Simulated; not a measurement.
# Effective band structure of MgCu2SiS4, part 2 of 2

Aim: the bands of MgCu2SiS4 unfolded onto the small cell's zone, to see what the superstructure does to them.

DFT, LDA, plane-wave PAW, default files, scalar-relativistic.

So far: The starting structure; Effective bands.

## Step 2: Effective bands (continued)

The intensity has structure finer than the step of the table below, so its rows give means over 1 eV, whole bins alone (the curve runs from -16.2 to 1.45 eV). Peaks (eV: height): Cu L-alpha -1.5: 99.8; S K-beta -3.5: 99.9, -0.7: 40.4; S K-beta, E along x -3.5: 100; S K-beta, E along y -3.4: 100, -0.8: 43.4; S K-beta, E along z -3.5: 100, -0.7: 40.9.

Shapes are the site's partial DOS without matrix elements, which overweights lines from ligand s bands. Intensity against emission energy less the core level's binding energy, zero at the valence-band maximum; means over each step; 7 of 12 lines; values in % of the unpolarised maximum:

| emission energy less the core level's binding energy (eV) | Cu L-alpha | S K-beta | S K-beta, E along x | S K-beta, E along y | S K-beta, E along z | S L2,3 | Si K-beta |
| --- | --- | --- | --- | --- | --- | --- | --- |
| -15 | 0.265 | 1.08 | 1.03 | 1.12 | 1.09 | 16.5 | 6.36 |
| -14 | 0.468 | 1.35 | 1.29 | 1.41 | 1.35 | 41.3 | 27.4 |
| -13 | 0.729 | 1.04 | 1.00 | 1.08 | 1.02 | 83.4 | 60.9 |
| -12 | 0.460 | 0.992 | 0.974 | 1.00 | 0.998 | 18.4 | 21.1 |
| -11 | 0.384 | 1.27 | 1.25 | 1.26 | 1.30 | 3.04 | 5.59 |
| -10 | 0.461 | 2.00 | 1.95 | 1.99 | 2.07 | 1.40 | 3.19 |
| -9 | 0.661 | 4.84 | 4.63 | 4.83 | 5.07 | 1.61 | 3.09 |
| -8 | 1.13 | 13.0 | 12.3 | 12.9 | 14.0 | 7.12 | 4.90 |
| -7 | 1.54 | 14.1 | 13.6 | 13.8 | 15.0 | 2.58 | 13.9 |
| -6 | 3.43 | 39.5 | 39.2 | 38.7 | 40.7 | 2.11 | 68.3 |
| -5 | 7.80 | 65.9 | 67.5 | 63.9 | 66.1 | 3.20 | 79.3 |
| -4 | 20.3 | 89.9 | 91.9 | 86.7 | 91.2 | 2.58 | 34.0 |
| -3 | 31.2 | 77.5 | 77.4 | 80.1 | 74.8 | 0.984 | 12.3 |
| -2 | 72.3 | 29.7 | 29.9 | 31.2 | 27.9 | 1.76 | 12.8 |
| -1 | 80.1 | 37.0 | 34.2 | 39.9 | 37.0 | 4.40 | 18.3 |
| 0 | 27.3 | 22.2 | 23.9 | 22.0 | 20.8 | 1.09 | 7.08 |

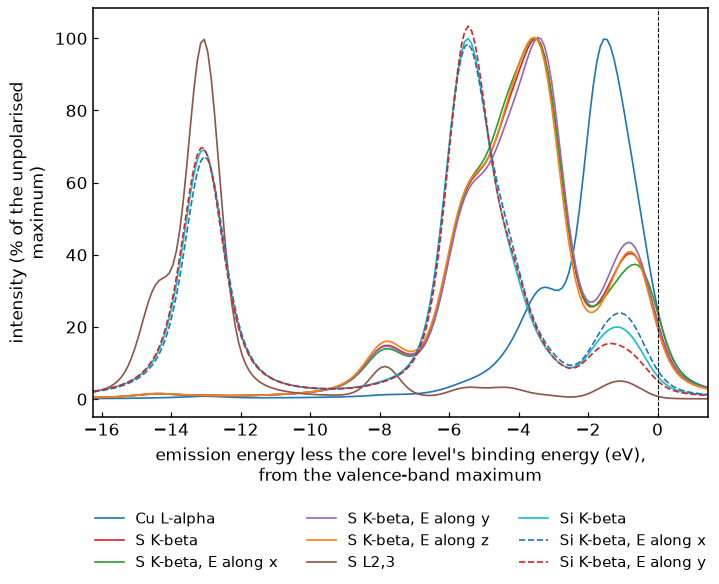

Intensity against emission energy less the core level's binding energy.

Shapes are the site's partial DOS without matrix elements, which overweights lines from ligand s bands. Emission peaks, by row:

| line | energy (eV) | height (%) |
| --- | --- | --- |
| Cu L-alpha | -3.223 | 31.01 |
| Cu L-alpha | -1.523 | 100 |
| S K-beta | -7.773 | 14.92 |
| S K-beta | -3.523 | 100 |
| S K-beta | -0.7729 | 40.45 |
| S K-beta, E along x | -7.773 | 14 |
| S K-beta, E along x | -3.523 | 100.2 |
| S K-beta, E along x | -0.6729 | 37.38 |
| S K-beta, E along y | -7.773 | 14.68 |
| S K-beta, E along y | -3.423 | 100.3 |
| S K-beta, E along y | -0.8229 | 43.47 |
| S K-beta, E along z | -7.773 | 16.07 |
| S K-beta, E along z | -3.573 | 100.3 |
| S K-beta, E along z | -0.7729 | 40.96 |
| S L2,3 | -13.07 | 100 |
| S L2,3 | -7.823 | 9.042 |
| S L2,3 | -1.073 | 5.01 |
| Si K-beta | -13.07 | 69.21 |
| Si K-beta | -5.473 | 100 |
| Si K-beta | -1.173 | 19.99 |
| Si K-beta, E along x | -13.02 | 67.29 |
| Si K-beta, E along x | -5.473 | 98.56 |
| Si K-beta, E along x | -1.073 | 23.89 |
| Si K-beta, E along y | -13.12 | 69.83 |
| Si K-beta, E along y | -5.473 | 103.3 |
| Si K-beta, E along y | -1.323 | 15.4 |
| Si K-beta, E along z | -13.07 | 70.69 |
| Si K-beta, E along z | -5.473 | 98.11 |
| Si K-beta, E along z | -1.173 | 21.05 |
| Si L2,3 | -14.42 | 77.61 |
| Si L2,3 | -7.873 | 100 |
| Si L2,3 | -1.723 | 8.664 |
| Mg L2,3 | -14.47 | 24.94 |
| Mg L2,3 | -13.17 | 46.36 |
| Mg L2,3 | -7.923 | 15.07 |
| Mg L2,3 | -5.523 | 80.78 |
| Mg L2,3 | -4.323 | 100 |
| Mg L2,3 | -1.473 | 18.86 |

Broadened DOS, unweighted empty DOS against E, zero at the valence-band maximum; read off at these points:

| E (eV) | broadened DOS, unweighted empty DOS (states/eV/cell) |
| --- | --- |
| 1.250 | 6.0e-4 |
| 1.500 | 0.0156 |
| 1.750 | 0.178 |
| 2.000 | 1.22 |
| 2.250 | 3.60 |
| 2.500 | 6.14 |
| 2.750 | 8.49 |
| 3.000 | 10.5 |
| 3.152 | 11.0 |
| 3.250 | 10.9 |
| 3.500 | 10.2 |
| 3.750 | 8.63 |
| 4.000 | 7.26 |
| 4.250 | 7.80 |

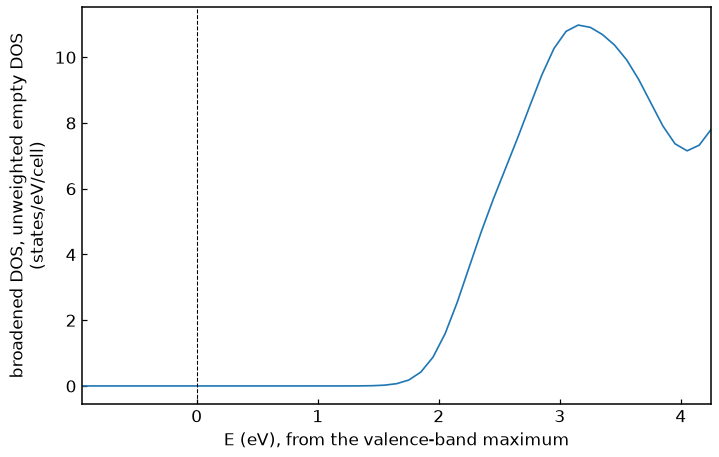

Broadened DOS, unweighted empty DOS, plotted against E.

Recipe: projected DOS times atomic cross section and asymmetry factor (unpolarised light, 90° from the beam), occupied states only, Fermi edge at 300 K, a Lorentzian width of 0.2 eV growing by 0.03 eV per eV of binding energy, and a resolution of 0.45 eV. Curves are cut 10 eV under the photon energy, above any shell that the free atom's threshold puts out of reach, or at the lower edge of the window: 11.2 eV at 21.2 eV, 16.3 eV at 100 eV, 16.3 eV at 1486.7 eV and 16.3 eV at 9251.7 eV. A star in tables and legends marks shells that hold the states left over by the projection (1.4 % of the filled ones), a stand-in for orbitals that the files don't project on. Matrix elements of the solid and inelastic losses aren't modelled, nor non-dipole terms, which matter above 3 keV.

Share of each shell in the spectrum's area (%), by photon energy:

| shell | 21.2 eV | 100 eV | 1486.7 eV | 9251.7 eV |
| --- | --- | --- | --- | --- |
| Cu 4s | 0.1 | 0.2 | 1.4 | 6.8 |
| Cu 3d | 32.2 | 76.8 | 51.5 | 8.3 |
| S 3s | 0.0 | 5.5 | 26.8 | 71.1 |
| S 3p | 66.7 | 15.8 | 16.8 | 7.2 |
| Si 3s | 0.2 | 0.6 | 2.3 | 5.3 |

States with weight above 0.08 nearest the zero at A of the zone, within the window kept, -6.2 to 5.1 eV (levels that the program groups as degenerate share a row):

| E (eV) | weight, total |
| --- | --- |
| -1.85 | 0.37 |
| -1.73 | 0.26 |
| -1.60 | 0.52 |
| -1.60 | 0.71 |
| -1.45 | 0.21 |
| -1.32 | 0.18 |
| -1.03 | 0.74 |
| -0.40 | 0.97 |
| -0.27 | 0.97 |
| 2.15 | 0.58 |

At this level the gap is 1.65 eV on the path.

## Step 3: Results

```yaml
least_gap_of_the_main_run_on_its_meshes_and_path: 1.65 eV
valence_top_among_the_solved_points: 0.00 eV, weight 0.50 at (0.00, 0.00, 0.00) of the small cell's zone
conduction_bottom_among_the_solved_points: 1.65 eV, weight 0.77 at (0.00, 0.00, 0.00) of the small cell's zone
weight_of_the_stored_levels_near_the_edges_6_ev_each_way_at_most_held_by_levels_of_under_half_a_state: 64 %, in 27.2 levels a point
strongest_listed_peak_within_13_ev_of_the_zero_at_1486p7_ev: 1.6 eV binding, mostly Cu 3d
strongest_listed_peak_within_13_ev_of_the_zero_at_21p2_ev: 3.4 eV binding, mostly S 3p
cu_3d_centre_of_the_filled_part: -1.87 eV (9.8 states an atom)
```

In MgCu2SiS4, 7 % of the unfolded weight of the stored levels near the edges (6 eV each way at most) lies in levels of weight 0.8 or more, which follow one band of the small cell, and 64 % in levels under 0.5 (counting the strongest levels, 40 or so a point); close or degenerate levels can share a band's weight without a visible splitting, and the cell has a gap of 1.65 eV. At 21.2 eV the valence spectrum has its highest listed peaks within 10.8 eV at 1.6 eV (Cu 3d), 3.4 eV (S 3p) and 5.5 eV (S 3p). At 1486.7 eV the valence spectrum has its highest listed peaks within 13 eV at 1.6 eV (Cu 3d) and 3.4 eV (Cu 3d). The shell named is the one with most of the intensity, cross sections included, not always the one with most states there. In the main run, from 1486.7 eV towards hard X-rays the S 3s share grows by 44 points, as its cross section falls more slowly with photon energy than those of the shells it gains on. Semilocal Kohn–Sham gaps are too small. The cell isn't relaxed at this level (forces up to 0.72 eV/Å). The small cell is a construct: the lattice that results if the sites told apart by the superstructure are taken as alike. No such crystal need exist. Point labels of the unfolded spectra are those of the small cell's ideal zone; band tables of other cells use their own zones, and a strained cell shifts the points a little. In an ordered cell, fractional weights come from the new period, which folds the small cell's bands onto each other and mixes them.

Measured cost: 97 s on 4 threads of Intel Xeon Platinum 8488C (Sapphire Rapids), shared host (SCF, states at listed k-points, bands and DOS, LDA, MgCu2SiS4, 16 atoms, k-mesh 4×4×4, cutoff 420 eV, dense mesh 6×6×6).

[Logs are printed without paths, hosts, clocks, repeated set-up lines and the standing remarks that a program may print on its own settings, such as how far it seeks lower states.]

[Hosts, paths, dates, database ids (printed as entryN), source tags and the programs' standing remarks are cut or masked in the printed files.]

[Maps of the electrostatic potential energy from the program leave out the sawtooth potential of an applied field or a dipole correction, so their vacuum need not be flat; work functions include it.]
